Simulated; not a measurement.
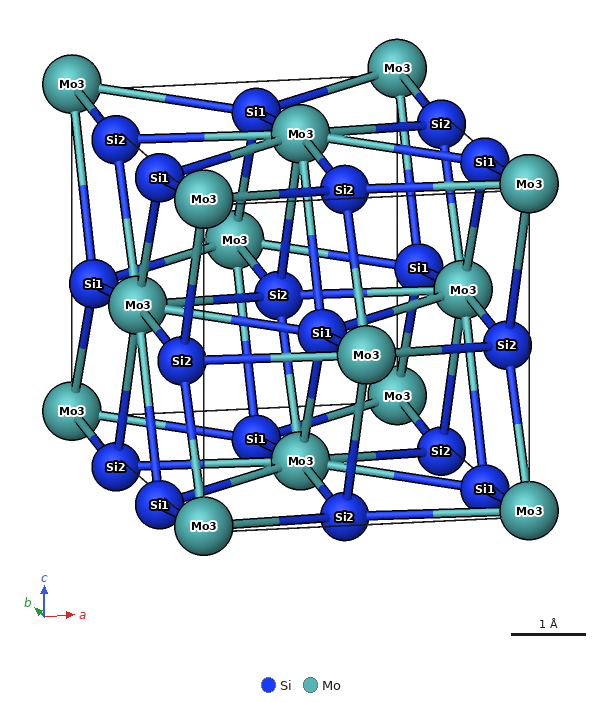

Fig. 1: The input geometry (ball-and-stick view of the cell 4 times as large as that of the calculation, set on its symmetry axes, seen slightly off an axis; atoms are numbered from 1 in the order of the input).

## MoSi$_{2}$: single-point calculation

System: MoSi$_{2}$ (3 atoms in the cell).
Method: DFT PBE, scalar-relativistic, plane waves, PAW, no spin polarisation.

The structure derives from an entry of the Crystallography Open Database. It belongs to a series of runs on one base structure; here: mode 4 (266.7 1/cm) frozen in, largest displacement +0.150 A. Figures and captions count atoms from 1; the log counts them from 0 in places.

### Input
```yaml
crystal:
  lattice:
    - [-1.608423697, 1.608423697, 3.9365099589]
    - [1.608423697, -1.608423697, 3.9365099589]
    - [1.608423697, 1.608423697, -3.9365099589]
  atoms:
    - { symbol: Si, position: [0.3680711734, 0.3680711734, 0.0659440777] }
    - { symbol: Si, position: [0.6978729042, 0.6978729042, 0.0659440777] }
    - { symbol: Mo, position: [-0.0193021305, -0.0193021305, -0.038604261] }
basis:
  ecutwfc: 420
kpoints:
  mp_grid: { grid: [20, 20, 20] }
hamiltonian:
  xc: pbe
scf:
  occupations: { method: gaussian, width: 0.15 }
output:
  forces: true
  stress: true
  eigenvalues: true
  write_density: true
  write_potential: true
  elf: true
  volumetric_format: npy
```

Run on 2 threads of Arm Neoverse V1, 24 GiB of memory available, shared host.

Launch command:
```bash
dft run input.yaml --threads 2 --pin off --max-ram 5120MiB --backend cpu --events-out ev --progress --plain --runs-dir out
```

### Output
```
Engine: dft, aarch64-unknown-linux-gnu
Pseudopotentials: kind: paw
Pseudopotential: Si, paw, valence charge 4, recommended cutoff 420 eV (normal), Si.paw
Pseudopotential: Mo, paw, valence charge 14, recommended cutoff 420 eV (normal), Mo.paw
Functional definition: PBE
  parameter kappa = 0.804
  parameter beta = 0.06672455060314922
  exchange = pbe_x(kappa = kappa, mu = beta*pi^2/3)
  correlation = pbe_c(beta = beta)
Crystal: 3 atoms, lattice volume = 40.735 Å³
Basis set: ecut = 420 eV, 793 PW (Γ), exchange–correlation on 64×64×64 points (8 copies of the dense FFT grid, shifted against one another)
Bands: 15, of which v1, the nominal top of the filled ones, is band 11 counted from 1 (10 counted from 0)
Symmetry: 4 space group operations
Space group: Fmm2 (ITA 42), of the structure as read, at distance tolerance 3.4e-5 Å
k-points: 1166 of 8000 (time reversal used)
Non-local potential: Si, projectors of the file, l = 0: 2, l = 1: 2, l = 2: 2
Non-local potential: Mo, projectors of the file, l = 0: 3, l = 1: 2, l = 2: 2, l = 3: 1
PAW form: soft (Blöchl's): semilocal exchange-correlation on the pseudo side does not see the compensation charge
PAW one-centre angular grid: Si, 110 points (default); XC on 64 Gauss nodes
PAW one-centre angular grid: Mo, 590 points (default); XC on 64 Gauss nodes
Initial density: superposition of atomic densities (neutral atoms: chi_scale 0, normalization atom), corrected by the library's trained network
Initial wavefunctions: pseudopotential atomic-orbital guess
Functional: x = pbe(κ = 0.804, μ = 0.2195149727645171), c = pbe(β = 0.06672455060314922)
SCF iter   1: F=—  HF=-6228.844341 eV  |F-HF|=—  |Δ(HF+E_count)|=         —  Δρ=3.87e-3  dr2=3.85e-3  ethr=1.77e-3  ⟨swp⟩=5.0  Hψ=97892  notcnv=0
preconditioner: auto → Kerker (q_TF=auto, 2.462 Å⁻¹)  [metal: Δε(μ)=0.004 eV  Ē_g=7.639 eV  σ=0.150 eV  W_gap=0.01  n_scr=10 (ndim 8)  ℏωp=21.8 eV  f_vac=0.000  D(μ)=0.25/eV (n_scr^D=0)]
SCF iter   2: F=—  HF=-6228.844371 eV  |F-HF|=—  |Δ(HF+E_count)|=   3.00e-5  Δρ=2.17e-3  dr2=1.37e-3  ethr=1.75e-5  ⟨swp⟩=1.4  Hψ=27684  notcnv=0
SCF iter   3: F=—  HF=-6228.844296 eV  |F-HF|=—  |Δ(HF+E_count)|=   7.55e-5  Δρ=2.09e-4  dr2=1.66e-5  ethr=6.22e-6  ⟨swp⟩=2.6  Hψ=28251  notcnv=0
SCF iter   4: F=—  HF=-6228.844296 eV  |F-HF|=—  |Δ(HF+E_count)|=   5.15e-7  Δρ=5.30e-5  dr2=9.56e-7  ethr=7.57e-8  ⟨swp⟩=2.5  Hψ=29163  notcnv=0
SCF iter   5: F=—  HF=-6228.844296 eV  |F-HF|=—  |Δ(HF+E_count)|=   7.36e-8  Δρ=1.67e-5  dr2=1.68e-7  ethr=4.35e-9  ⟨swp⟩=2.3  Hψ=26352  notcnv=0
SCF iter   6: F=-6228.844296 eV  HF=-6228.844296 eV  |F-HF|=3.01e-9  |Δ(HF+E_count)|=   2.05e-8  Δρ=5.04e-6  dr2=8.02e-9  ethr=4.55e-10  ⟨swp⟩=7.5  Hψ=95122  notcnv=0
SCF 1 converged in 6 iterations: F = -6228.844296 eV  dr2 = 8.02e-9
  greatest PAW one-centre occupation: 0.998 electrons in one spin orbital (limit 2), on the Mo atom at site 2 (counted from 0), in its partial waves of l = 0
SCF converged after 6 iterations
Free energy (F): -6228.844296 eV
Harris-Foulkes:  -6228.844296 eV  (|F-HF|=3.01e-9)
Internal energy: -6228.841530 eV  (E = F + TS)
E sigma→0 (E₀):  -6228.842913 eV
Entropy (-TS):   -0.002766 eV (-0.922 meV/atom)
Fermi energy:    15.710950 eV
--- Per-component energies (eV) ---
  E_band       = -51.134416
  E_kinetic    = 531.381908
  E_local      = -1166.342238  (includes V_loc(G=0)·N_el)
  E_nonlocal   = 193.171466
  E_hartree    = 434.232688
  E_xc         = -298.416540
  E_vxc        = -328.722720  (∫ρ·V_xc dr)
  E_paw        = -4226.881416  (= ΣΔE_a)
  E_vpaw       = -149.085714  (= ΣTr[D̂ρ^β])
  E_aug_tail   = 0.000055  (compensation charges beyond the density's cutoff)
  E_ewald      = -1695.987454
  E_smearing   = -0.002766  (= −TS)
  E_closure    = -0.000000  (closes the sum)
  Σ components = -6228.844296   (vs F -6228.844296, Δ=0.00e0)
--- Forces (eV/Å), atoms counted from 1 ---
  atom   1  Si    -0.89956619    -0.89956619    -0.32721861
  atom   2  Si    -0.89956619    -0.89956619     0.32721861
  atom   3  Mo     1.79914448     1.79914448    -0.00000000
  max |Σ_I F_I| component: 1.21e-5 eV/Å
--- Stress (GPa, compression-positive) ---
        4.366505       4.960030      -0.000000
        4.960030       4.366505      -0.000000
       -0.000000      -0.000000       3.058453
  P = ⅓ Tr σ = 3.9305 GPa (39.305 kbar)
--- Band table (eV; the first three rows and the last of 1166) ---
  k-point 0: bands = ["-44.9494", "-19.1192", "-19.0441", "-19.0138", "2.4225", "9.4524", "12.1959", "12.6055", "13.2064", "13.2459", "15.9418", "18.4511", "18.5306", "19.3797", "19.5029"]
  k-point 1: bands = ["-44.9485", "-19.1180", "-19.0501", "-19.0189", "2.4994", "9.5205", "11.9118", "12.6288", "13.0333", "13.5233", "15.6813", "18.2947", "18.6335", "19.2467", "19.5345"]
  k-point 2: bands = ["-44.9461", "-19.1146", "-19.0671", "-19.0337", "2.7272", "9.7131", "11.4518", "12.5090", "12.7007", "14.0383", "15.0117", "17.8811", "18.9935", "19.1064", "19.6097"]
  k-point 1165: bands = ["-44.9488", "-19.1422", "-19.0457", "-19.0154", "4.2789", "5.7578", "12.0773", "13.4667", "14.9108", "15.2370", "15.2396", "15.5242", "16.4339", "20.5417", "20.5596"]
```

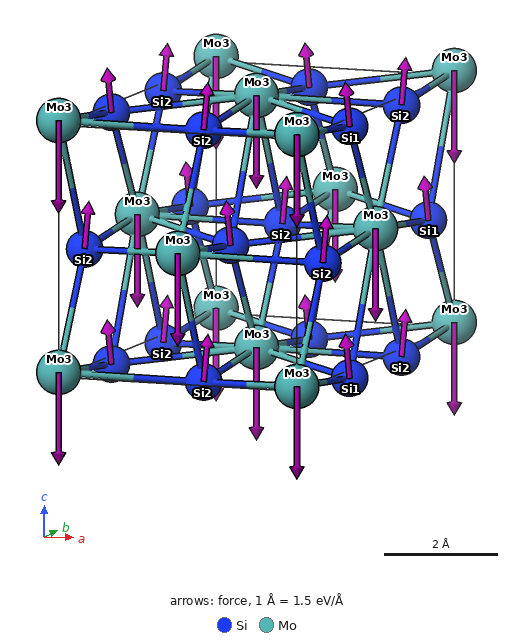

Fig. 2: Forces on the atoms as pink arrows (ball-and-stick view of the cell 4 times as large as that of the calculation, set on its symmetry axes, seen slightly off an axis; atoms are numbered from 1 in the order of the input). The largest act on Mo3 (2.54 eV/Å); Si1, Si2 (1.31 eV/Å). The geometry is not a stationary point of this energy.

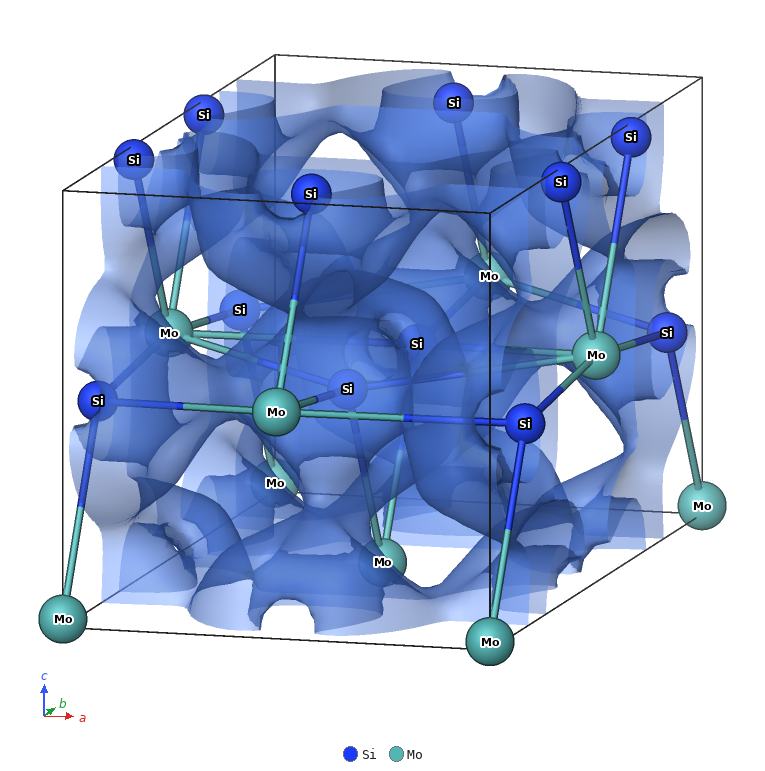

Fig. 3: Isosurface of the electron localisation function at 0.55 (blue), seen slightly off an axis. Core shells and regions of very low density are left out. Sticks mark near contacts. The outline is the cell set on symmetry axes. Values along the shortest contacts: Si–Mo (2.42 Å): the ELF is about 0.45 at the midpoint. Si–Mo (2.63 Å): the ELF is about 0.40 at the midpoint. Core electrons are frozen (PAW), so the fields are smoothed inside the atomic spheres.

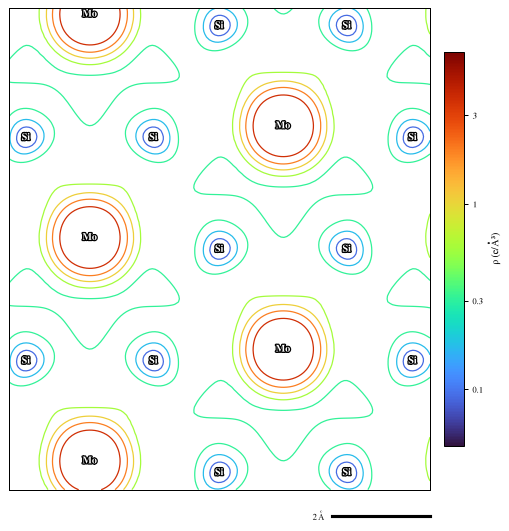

Fig. 4: Valence electron density on the (100) plane of the conventional cell. The section cuts through Si and Mo sites. Si–Mo (2.42 Å): ρ at the midpoint is about 0.57 e/Å³. Si–Mo (2.65 Å): ρ is about 0.38 e/Å³ halfway. Away from the nuclei the density in this plane falls to 0.24 e/Å³ at its lowest.

### Results in brief

```tsv
quantity	value
outcome	converged
space group (tolerance 0.01 Å)	Fmm2 (42)
electrons treated	22
free energy	−6228.8443 eV
Fermi energy	15.711 eV
gap on the k-point mesh	none (metallic)
pressure	3.93 GPa
largest force (length of the vector)	2.544 eV/Å
wall time	47 s (CPU time 94 s)
peak memory	0.99 GiB
```
